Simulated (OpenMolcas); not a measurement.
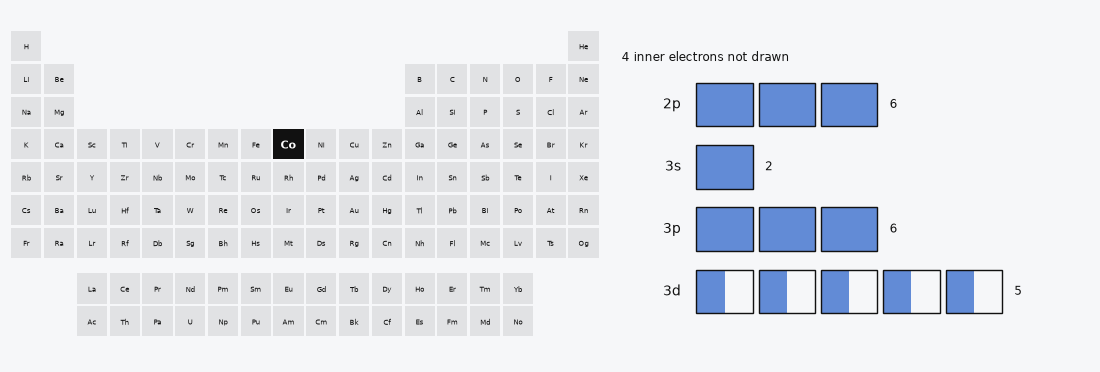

*Left, the place of cobalt in the periodic table; right, the outer shells of the leading configuration of the lowest level: a box for each of the 2l + 1 orbitals, shaded by the share of the shell that is filled, with the electron count at the right.*

# Multiconfigurational calculation, with input and output: Co⁴⁺

System: Co⁴⁺, among 6 point charges of −1.76 e at 1.71 Å, octahedron (Oh), whose field is part of the energies.
Method: state-averaged SS-CASPT2, IPEA shift 0.25, imaginary shift 0.1 hartree, closed shells 3s 3p correlated, active space 5 electrons in the shell 3d, basis ANO-RCC-VDZP, DKH2 scalar Hamiltonian, spin-orbit coupling by RASSI with atomic mean-field integrals (OpenMolcas).

**Input file**
```
&GATEWAY
Coord
1

Co 0.0 0.0 0.0
Basis=ANO-RCC-VDZP
Group=XYZ
NoMove
AngMom=0.0 0.0 0.0
AMFI
XField
3 Angstrom 0
1.710000 0.000000 0.000000 -1.760000
0.000000 1.710000 0.000000 -1.760000
0.000000 0.000000 1.710000 -1.760000
&SEWARD
&RASSCF
FileOrb=start.orb
Symmetry=1
Spin=6
nActEl=5 0 0
Inactive=3 6
Ras2=5 0
CIRoot=1 1 1
SDav=1
CIMx=300
Iter=120 100
PrWF=0.3
OrbListing=Nothing
MaxOrb=0
>>> COPY $Project.JobIph JOB001
&RASSCF
FileOrb=start.orb
Symmetry=1
Spin=4
nActEl=5 0 0
Inactive=3 6
Ras2=5 0
CIRoot=24 24 1
SDav=24
CIMx=300
Iter=120 100
PrWF=0.3
OrbListing=Nothing
MaxOrb=0
>>> COPY $Project.JobIph JOB002
&RASSCF
FileOrb=start.orb
Symmetry=1
Spin=2
nActEl=5 0 0
Inactive=3 6
Ras2=5 0
CIRoot=75 75 1
SDav=75
CIMx=300
Iter=120 100
PrWF=0.3
OrbListing=Nothing
MaxOrb=0
>>> COPY $Project.JobIph JOB003
&RASSI
NrOfJobIphs=3 1 24 75
1
1 2 3 4 5 6 7 8 9 10 11 12 13 14 15 16 17 18 19 20 21 22 23 24
1 2 3 4 5 6 7 8 9 10 11 12 13 14 15 16 17 18 19 20 21 22 23 24 25 26 27
28 29 30 31 32 33 34 35 36 37 38 39 40 41 42 43 44 45 46 47 48 49 50 51
52 53 54 55 56 57 58 59 60 61 62 63 64 65 66 67 68 69 70 71 72 73 74 75
IphNames
JOB001
JOB002
JOB003
EJob
SpinOrbit
DIPRint=1.0
SOCoupling=1000.0
Subsets=2
Property=9
'ANGMOM' 1 'ANGMOM' 2 'ANGMOM' 3 'MLTPL  1' 1 'MLTPL  1' 2 'MLTPL  1' 3
'AMFI' 1 'AMFI' 2 'AMFI' 3
SOProperty=3
'ANGMOM' 1 'ANGMOM' 2 'ANGMOM' 3
>>> COPY JOB001 $Project.JobIph
&CASPT2
Multistate=1 1
Frozen=2 3
IPEA=0.25
Imaginary=0.1
MaxIter=60
WThr=0.0 0.3 0.05
PrWF=0.5
NoMix
>>> COPY JOB002 $Project.JobIph
&CASPT2
Multistate=24 1 2 3 4 5 6 7 8 9 10 11 12 13 14 15 16 17 18 19 20 21 22
23 24
NoMult
Frozen=2 3
IPEA=0.25
Imaginary=0.1
MaxIter=60
WThr=0.0 0.3 0.05
PrWF=0.5
NoMix
>>> COPY JOB003 $Project.JobIph
&CASPT2
Multistate=75 1 2 3 4 5 6 7 8 9 10 11 12 13 14 15 16 17 18 19 20 21 22
23 24 25 26 27 28 29 30 31 32 33 34 35 36 37 38 39 40 41 42 43 44 45 46
47 48 49 50 51 52 53 54 55 56 57 58 59 60 61 62 63 64 65 66 67 68 69 70
71 72 73 74 75
NoMult
Frozen=2 3
IPEA=0.25
Imaginary=0.1
MaxIter=60
WThr=0.0 0.3 0.05
PrWF=0.5
NoMix
```

The file start.orb holds starting orbitals from an earlier step. A driver script formed the levels outside the program, from RASSI's spin-orbit matrix and the CASPT2 energies (for multi-state variants, the effective Hamiltonian), averaged over the components of each term or state. The log and the time are those of the CASPT2 step.

Hardware: 1 CPU thread, shared host.

Launched with:
```bash
OMP_NUM_THREADS=1 MOLCAS_MEM=1689 MOLCAS_PROJECT=a pymolcas a.inp > a.log  # once for each step of the input, in one work folder
```

**The program's output (extracts)**
```
--- CASPT2 ---
Orbital specifications:
      -----------------------

      Symmetry species                           1   2
                                                ag  au
      Frozen orbitals                            2   3
      Inactive orbitals                          1   3
      Active orbitals                            5   0
      Secondary orbitals                         7  13
      Deleted orbitals                           0   0
      Number of basis functions                 15  19
Type of calculation                        SS-CASPT2
      Fock operator                              state-specific
      IPEA shift                                 0.25
      Real shift                                 0.00
      Imaginary shift                            0.10
      The input orbitals will be transformed to quasi-canonical
Reference energy:       -1401.1104615122
      E2 (Non-variational):      -0.2497323167
      Shift correction:          -0.0000477727
      E2 (Variational):          -0.2497800894
      Total energy:           -1401.3602416016
      Residual norm:              0.0000005269
      Reference weight:           0.96842
      Contributions to the CASPT2 correlation energy
      Active & Virtual Only:         -0.0458049797
      One Inactive Excited:          -0.1317335738
      Two Inactive Excited:          -0.0721937631
::    CASPT2 Root  1     Total energy:  -1401.36024160
--- CASPT2 ---
Orbital specifications:
      -----------------------

      Symmetry species                           1   2
                                                ag  au
      Frozen orbitals                            2   3
      Inactive orbitals                          1   3
      Active orbitals                            5   0
      Secondary orbitals                         7  13
      Deleted orbitals                           0   0
      Number of basis functions                 15  19
Type of calculation                        SS-CASPT2
      Fock operator                              state-specific
      IPEA shift                                 0.25
      Real shift                                 0.00
      Imaginary shift                            0.10
      The input orbitals will be transformed to quasi-canonical
Reference energy:       -1400.9252795881
      E2 (Non-variational):      -0.2599591117
      Shift correction:          -0.0000532326
      E2 (Variational):          -0.2600123443
      Total energy:           -1401.1852919324
      Residual norm:              0.0000000105
      Reference weight:           0.96657
      Contributions to the CASPT2 correlation energy
      Active & Virtual Only:         -0.0496709205
      One Inactive Excited:          -0.1364360245
      Two Inactive Excited:          -0.0738521667
Reference energy:       -1400.9252795881
      E2 (Non-variational):      -0.2599449623
      Shift correction:          -0.0000532154
      E2 (Variational):          -0.2599981778
      Total energy:           -1401.1852777658
      Residual norm:              0.0000000102
      Reference weight:           0.96657
      Contributions to the CASPT2 correlation energy
      Active & Virtual Only:         -0.0496650444
      One Inactive Excited:          -0.1364308024
      Two Inactive Excited:          -0.0738491155
::    CASPT2 Root  1     Total energy:  -1401.18529193
::    CASPT2 Root  2     Total energy:  -1401.18527777
::    CASPT2 Root  3     Total energy:  -1401.18520703
::    CASPT2 Root  4     Total energy:  -1401.17994072
::    CASPT2 Root  5     Total energy:  -1401.17992075
::    CASPT2 Root  6     Total energy:  -1401.17995155
::    CASPT2 Root  7     Total energy:  -1401.17788525
::    CASPT2 Root  8     Total energy:  -1401.17797342
::    CASPT2 Root  9     Total energy:  -1401.17694134
::    CASPT2 Root 10     Total energy:  -1401.14840182
::    CASPT2 Root 11     Total energy:  -1401.14798270
::    CASPT2 Root 12     Total energy:  -1401.14796721
::    CASPT2 Root 13     Total energy:  -1401.14513989
::    CASPT2 Root 14     Total energy:  -1401.14505264
::    CASPT2 Root 15     Total energy:  -1401.14512414
::    CASPT2 Root 16     Total energy:  -1401.14148973
::    CASPT2 Root 17     Total energy:  -1401.14146435
::    CASPT2 Root 18     Total energy:  -1401.06497039
::    CASPT2 Root 19     Total energy:  -1401.06470683
::    CASPT2 Root 20     Total energy:  -1401.06450157
::    CASPT2 Root 21     Total energy:  -1401.05955371
::    CASPT2 Root 22     Total energy:  -1401.05715353
::    CASPT2 Root 23     Total energy:  -1401.05737728
::    CASPT2 Root 24     Total energy:  -1401.05714920
--- CASPT2 ---
Orbital specifications:
      -----------------------

      Symmetry species                           1   2
                                                ag  au
      Frozen orbitals                            2   3
      Inactive orbitals                          1   3
      Active orbitals                            5   0
      Secondary orbitals                         7  13
      Deleted orbitals                           0   0
      Number of basis functions                 15  19
Type of calculation                        SS-CASPT2
      Fock operator                              state-specific
      IPEA shift                                 0.25
      Real shift                                 0.00
      Imaginary shift                            0.10
      The input orbitals will be transformed to quasi-canonical
Reference energy:       -1400.8456440649
      E2 (Non-variational):      -0.2587808356
      Shift correction:          -0.0000547499
      E2 (Variational):          -0.2588355855
      Total energy:           -1401.1044796505
      Residual norm:              0.0000001099
      Reference weight:           0.96677
      Contributions to the CASPT2 correlation energy
      Active & Virtual Only:         -0.0477573492
      One Inactive Excited:          -0.1440440674
      Two Inactive Excited:          -0.0669794190
Reference energy:       -1400.8456440649
      E2 (Non-variational):      -0.2587740920
      Shift correction:          -0.0000547471
      E2 (Variational):          -0.2588288391
      Total energy:           -1401.1044729040
      Residual norm:              0.0000001099
      Reference weight:           0.96677
      Contributions to the CASPT2 correlation energy
      Active & Virtual Only:         -0.0477550256
      One Inactive Excited:          -0.1440403696
      Two Inactive Excited:          -0.0669786967
::    CASPT2 Root  1     Total energy:  -1401.10447965
::    CASPT2 Root  2     Total energy:  -1401.10447290
::    CASPT2 Root  3     Total energy:  -1401.10472852
::    CASPT2 Root  4     Total energy:  -1401.10193359
::    CASPT2 Root  5     Total energy:  -1401.09892862
::    CASPT2 Root  6     Total energy:  -1401.09950933
::    CASPT2 Root  7     Total energy:  -1401.09950461
::    CASPT2 Root  8     Total energy:  -1401.09883395
::    CASPT2 Root  9     Total energy:  -1401.09882529
::    CASPT2 Root 10     Total energy:  -1401.09944553
::    CASPT2 Root 11     Total energy:  -1401.09608233
::    CASPT2 Root 12     Total energy:  -1401.09613542
::    CASPT2 Root 13     Total energy:  -1401.09333198
::    CASPT2 Root 14     Total energy:  -1401.08815881
::    CASPT2 Root 15     Total energy:  -1401.08804935
::    CASPT2 Root 16     Total energy:  -1401.08805744
::    CASPT2 Root 17     Total energy:  -1401.08149661
::    CASPT2 Root 18     Total energy:  -1401.08159452
::    CASPT2 Root 19     Total energy:  -1401.07221386
::    CASPT2 Root 20     Total energy:  -1401.07221271
::    CASPT2 Root 21     Total energy:  -1401.07221052
::    CASPT2 Root 22     Total energy:  -1401.06211993
::    CASPT2 Root 23     Total energy:  -1401.06175206
::    CASPT2 Root 24     Total energy:  -1401.06186387
::    CASPT2 Root 25     Total energy:  -1401.06186159
::    CASPT2 Root 26     Total energy:  -1401.04564470
::    CASPT2 Root 27     Total energy:  -1401.04563982
::    CASPT2 Root 28     Total energy:  -1401.04569176
::    CASPT2 Root 29     Total energy:  -1401.04318506
::    CASPT2 Root 30     Total energy:  -1401.04292199
```

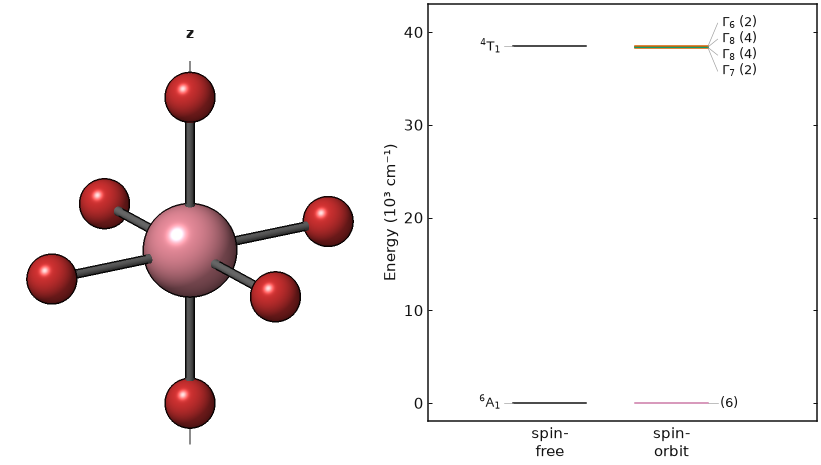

*Co⁴⁺ (3d⁵) among 6 point charges of −1.76 e at 1.71 Å, arranged as: octahedron (Oh), with its levels. Labels give the representation in O, Td, D4 or D3 as the site allows (double group for half-integer spin) where it could be assigned and, in brackets, the degeneracy; spin-free states, where drawn, share the zero of the spin-orbit levels.*

The ground level is 6-fold degenerate, 100 % from states of spin multiplicity 6. The next level lies at 38,300 cm⁻¹ (Γ₇). The lowest spin-free state is ⁶A₁, from the free-ion S term.

**Key numbers**

| quantity | value |
| --- | --- |
| outcome | converged |
| energy of the lowest spin-free term | −1401.36024 hartree |
| energy of the lowest spin-orbit level | −1401.36049 hartree |
| CASPT2 correlation energy | −0.2498 hartree |
| largest spread among components of a term | 136.1 cm⁻¹ |
| lowest reference weight | 0.959 |
| wall time | 7.8 s |

**Remarks**

The components of ²T2, which symmetry makes degenerate, are split by 136 cm⁻¹ in CASPT2, and those of 10 more by over 50 cm⁻¹. This is an artefact; the levels of such states rest on averages and are uncertain by about as much. To bear in mind: point charges lack covalency, field too small at true ligand charges; small active space favours high spin, ground spin may be wrong.
